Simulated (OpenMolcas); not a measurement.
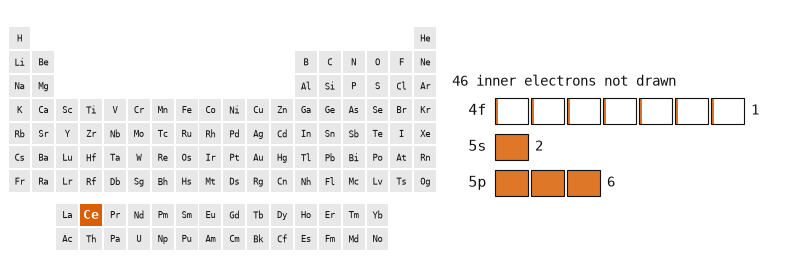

Fig. 1: Left, the place of cerium in the periodic table; right, the outer shells of the leading configuration of the lowest level: a box for each of the 2l + 1 orbitals, shaded by the share of the shell that is filled, with the electron count at the right.

Run report: Ce³⁺, multiconfigurational calculation

- system: Ce³⁺, among 6 point charges of −1 e at 2.58 Å, tetragonal octahedron (D4h), axial distortion 0.98, whose field is part of the energies.
- method: state-averaged CASSCF, active space 1 electron in the shell 4f, basis ANO-RCC-VDZP, DKH2 scalar Hamiltonian, spin-orbit coupling by RASSI with atomic mean-field integrals (OpenMolcas)

**Results in brief**

- outcome: converged
- energy of the lowest spin-free term: −8855.76835 hartree
- energy of the lowest spin-orbit level: −8855.77394 hartree
- largest spread among components of a term: 0.0 cm⁻¹
- hardware: 1 thread of Arm Neoverse V1, 24 GiB of memory available, shared host
- wall time: 2.2 s

**Remarks**

Limits: point charges have no covalency.

**Input**
```
&GATEWAY
Coord
1

Ce 0.0 0.0 0.0
Basis=ANO-RCC-VDZP
Group=XYZ
NoMove
AngMom=0.0 0.0 0.0
AMFI
XField
3 Angstrom 0
2.580000 0.000000 0.000000 -1.000000
0.000000 2.580000 0.000000 -1.000000
0.000000 0.000000 2.528400 -1.000000
&SEWARD
&RASSCF
FileOrb=start.orb
Symmetry=2
Spin=2
nActEl=1 0 0
Inactive=15 12
Ras2=0 7
CIRoot=7 7 1
SDav=7
CIMx=300
Iter=120 100
PrWF=0.3
OrbListing=Nothing
MaxOrb=0
>>> COPY $Project.JobIph JOB001
&RASSI
NrOfJobIphs=1 7
1 2 3 4 5 6 7
IphNames
JOB001
EJob
SpinOrbit
DIPRint=1.0
SOCoupling=1000.0
Subsets=2
Property=9
'ANGMOM' 1 'ANGMOM' 2 'ANGMOM' 3 'MLTPL  1' 1 'MLTPL  1' 2 'MLTPL  1' 3
'AMFI' 1 'AMFI' 2 'AMFI' 3
SOProperty=3
'ANGMOM' 1 'ANGMOM' 2 'ANGMOM' 3
```

The file start.orb holds starting orbitals from an earlier step. A driver script formed the levels outside the program, from RASSI's spin-orbit matrix and the active-space energies, averaged over the components of each term or state.

Command:
```bash
OMP_NUM_THREADS=1 MOLCAS_MEM=2252 MOLCAS_PROJECT=a pymolcas a.inp > a.log  # once for each step of the input, in one work folder
```

**Log (extracts)**
```
--- SEWARD ---
Basis set label: CE.ANO-RCC...7S6P4D2F1G.

      Electronic valence basis set:
      ------------------
      Associated Effective Charge  58.000000 au
      Associated Actual Charge     58.000000 au
      Nuclear Model: Point charge

      Shell  nPrim  nBasis  Cartesian Spherical Contaminant
         s      25       7        X
         p      22       6        X
         d      15       4                 X
         f      11       2                 X
         g       4       1                 X
                  Relativistic Douglas-Kroll-Hess integrals:
                    - DKH order of Hamiltonian: 2
                    - DKH order of Properties : 0
                  Atomic mean-field integrals
--- RASSCF ---
Wave function specifications:
      -----------------------------

      Number of closed shell electrons          54
      Number of electrons in active shells       1
      Max number of holes in RAS1 space          0
      Max nr of electrons in RAS3 space          0
      Number of inactive orbitals               27
      Number of active orbitals                  7
      Number of secondary orbitals              34
      Spin quantum number                      0.5
      State symmetry                             2
Orbital specifications:
      -----------------------

      Symmetry species                           1   2
                                                ag  au
      Frozen orbitals                            0   0
      Inactive orbitals                         15  12
      Active orbitals                            0   7
      RAS1 orbitals                              0   0
      RAS2 orbitals                              0   7
      RAS3 orbitals                              0   0
      Secondary orbitals                        21  13
      Deleted orbitals                           0   0
      Number of basis functions                 36  32
      Number of CSFs                             7
      Number of root(s) required                 7
      Iter CI   SX   CI       RASSCF       Energy    max ROT     max BLB   max BLB  Level Ln srch  Step   QN
          iter iter root      energy       change     param      element    value   shift minimum  type update
 Nr of preliminary CI iterations:   1
      Total energies have been shifted. Add                -8000.00 au
        1   1    6    0  -855.74506718    0.00E+00  -6.72E-02   12  25 2 -9.47E-02*  0.44   0.00    SX    NO
        2   1    6    0  -855.76535894   -2.03E-02* -7.80E-03   11  24 1  2.67E-02*  0.54   0.00    SX    NO
        3   1    6    0  -855.76646788   -1.11E-03*  2.51E-03   12  22 2  9.40E-03*  0.53   0.00    SX    NO
        4   1    5    0  -855.76657942   -1.12E-04*  9.05E-04   12  22 2  3.35E-03*  0.53   0.00    SX    NO
        5   1    4    0  -855.76659552   -1.61E-05*  5.94E-04   12  22 2  1.36E-03*  0.53   1.66    LS   YES
        6   1    5    0  -855.76659853   -3.01E-06* -1.30E-04   12  25 1 -5.09E-04*  0.53   1.00    QN   YES
        7   1    4    0  -855.76659890   -3.72E-07* -9.28E-05   12  16 2  2.10E-04*  0.54   1.21    QN   YES
        8   1    4    0  -855.76659897   -7.78E-08* -4.44E-05   12  16 2  7.04E-05   0.54   1.41    QN   YES
        9   1    3    0  -855.76659899   -1.24E-08*  3.72E-06   13  26 1  1.48E-05   0.54   1.10    QN   YES
       10   1    3    0  -855.76659899   -4.75E-10  -1.17E-06   12  25 2 -4.18E-06   0.54   1.23    QN   YES
      Convergence after 10 iterations
       11   1    3    0  -855.76659899   -4.55E-11  -1.17E-06   12  29 2  6.58E-07   0.54   1.23    QN   YES
      Natural orbitals and occupation numbers for root  1
      sym 2:  -0.000000   1.000000   0.000000  -0.000000  -0.000000  -0.000000   0.000000
      Natural orbitals and occupation numbers for root  2
      sym 2:   0.000000   0.000000  -0.000000  -0.000000  -0.000000   1.000000   0.000000
      Natural orbitals and occupation numbers for root  3
      sym 2:   1.000000   0.000000   0.000000  -0.000000  -0.000000  -0.000000  -0.000000
::    RASSCF root number  1 Total energy:  -8855.76835131
::    RASSCF root number  2 Total energy:  -8855.76707181
::    RASSCF root number  3 Total energy:  -8855.76703893
::    RASSCF root number  4 Total energy:  -8855.76703893
::    RASSCF root number  5 Total energy:  -8855.76568507
::    RASSCF root number  6 Total energy:  -8855.76568507
::    RASSCF root number  7 Total energy:  -8855.76532179
--- RASSI ---
SPIN-FREE ENERGIES:
  (Shifted by EMIN (a.u.) =      -8855.7683513060)

 SF State       Relative EMIN(au)   Rel lowest level(eV)    D:o, cm**(-1)      L_eff

     1             0.0000000000        0.0000000000              0.0000         3.0
     2             0.0012794964        0.0348168697            280.8170         3.0
     3             0.0013123728        0.0357114839            288.0325         3.0
     4             0.0013123728        0.0357114839            288.0325         3.0
     5             0.0026662339        0.0725519210            585.1707         3.0
     6             0.0026662339        0.0725519210            585.1707         3.0
     7             0.0030295191        0.0824374132            664.9026         3.0
     Dipole printing threshold changed to   1.00000000E+00
Eigenvalues of complex Hamiltonian:
   -----------------------------------
  (Shifted by EMIN (a.u.) =      -8855.7683513060)

 SO State       Relative EMIN(au)   Rel lowest level(eV)    D:o, cm**(-1)     J-value

     1            -0.0055858134        0.0000000000              0.0000         1.9
     2            -0.0055858134        0.0000000000              0.0000         1.9
     3            -0.0043104425        0.0347046101            279.9116         1.4
     4            -0.0043104425        0.0347046101            279.9116         1.4
     5            -0.0039281930        0.0451061491            363.8056         2.5
     6            -0.0039281930        0.0451061491            363.8056         2.5
     7             0.0053194111        0.2967462763           2393.4201         2.7
     8             0.0053194111        0.2967462763           2393.4201         2.7
     9             0.0065201749        0.3294207229           2656.9573         2.0
    10             0.0065201749        0.3294207229           2656.9573         2.0
    11             0.0066738636        0.3336028063           2690.6881         3.1
    12             0.0066738636        0.3336028063           2690.6881         3.1
    13             0.0075772282        0.3581846090           2888.9537         3.2
    14             0.0075772282        0.3581846090           2888.9537         3.2
Weights of the five most important spin-orbit-free states for each spin-orbit state.

 SO State  Total energy (au)           Spin-free states, spin, and weights
 -------------------------------------------------------------------------------------------------------
    1        -0.005586       1 0.5  0.4862    4 0.5  0.1812    3 0.5  0.1812    2 0.5  0.1498    6 0.5  0.0008
    2        -0.005586       1 0.5  0.4862    4 0.5  0.1812    3 0.5  0.1812    2 0.5  0.1498    6 0.5  0.0008
    3        -0.004310       2 0.5  0.2993    5 0.5  0.2479    6 0.5  0.2479    3 0.5  0.1014    4 0.5  0.1014
    4        -0.004310       2 0.5  0.2993    5 0.5  0.2479    6 0.5  0.2479    3 0.5  0.1014    4 0.5  0.1014
    5        -0.003928       7 0.5  0.3821    4 0.5  0.1681    3 0.5  0.1681    6 0.5  0.1409    5 0.5  0.1409
    6        -0.003928       7 0.5  0.3821    4 0.5  0.1681    3 0.5  0.1681    6 0.5  0.1409    5 0.5  0.1409
    7         0.005319       1 0.5  0.5101    2 0.5  0.1996    3 0.5  0.1443    4 0.5  0.1443    6 0.5  0.0009
    8         0.005319       1 0.5  0.5101    2 0.5  0.1996    3 0.5  0.1443    4 0.5  0.1443    6 0.5  0.0009
    9         0.006520       4 0.5  0.3292    3 0.5  0.3292    7 0.5  0.1438    6 0.5  0.0989    5 0.5  0.0989
   10         0.006520       4 0.5  0.3292    3 0.5  0.3292    7 0.5  0.1438    6 0.5  0.0989    5 0.5  0.0989
   11         0.006674       2 0.5  0.3513    5 0.5  0.2504    6 0.5  0.2504    3 0.5  0.0731    4 0.5  0.0731
   12         0.006674       2 0.5  0.3513    5 0.5  0.2504    6 0.5  0.2504    3 0.5  0.0731    4 0.5  0.0731
```

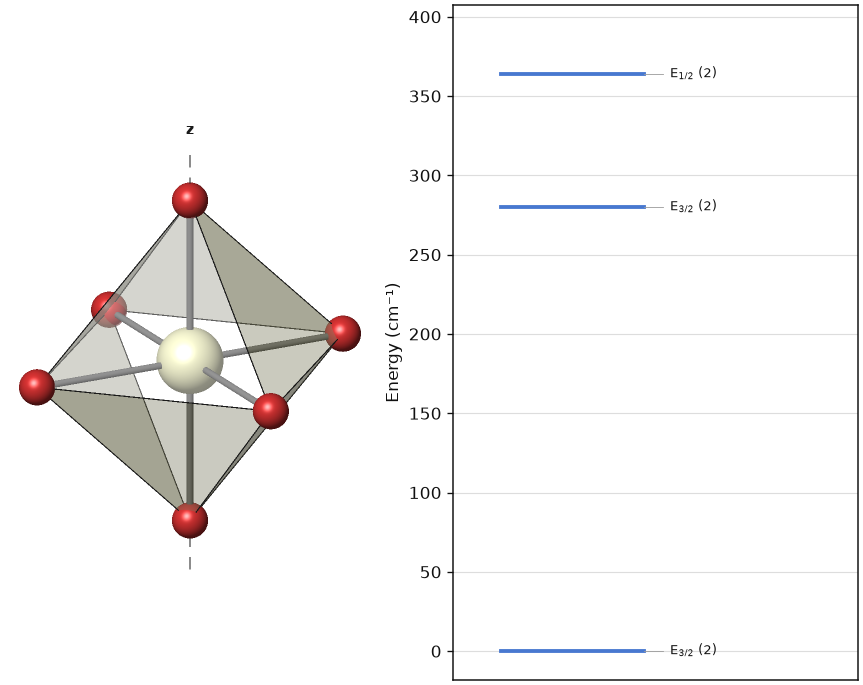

Fig. 2: Ce³⁺ (4f) among 6 point charges of −1 e at 2.58 Å, arranged as: tetragonal octahedron (D4h), axial distortion 0.98, with its levels. Labels give the representation in O, Td, D4 or D3 as the site allows (double group for half-integer spin) where it could be assigned and, in brackets, the degeneracy; spin-free states, where drawn, share the zero of the spin-orbit levels. The ground level is E₃/₂, a Kramers doublet, 100 % from states of spin multiplicity 2, effective J = 2.50, with |mJ| = 3/2 the largest share (79 %). Its principal g values are 1.02, 1.47 and 1.47. The next level lies at 280 cm⁻¹ (E₃/₂). The lowest J multiplet spreads over 364 cm⁻¹.
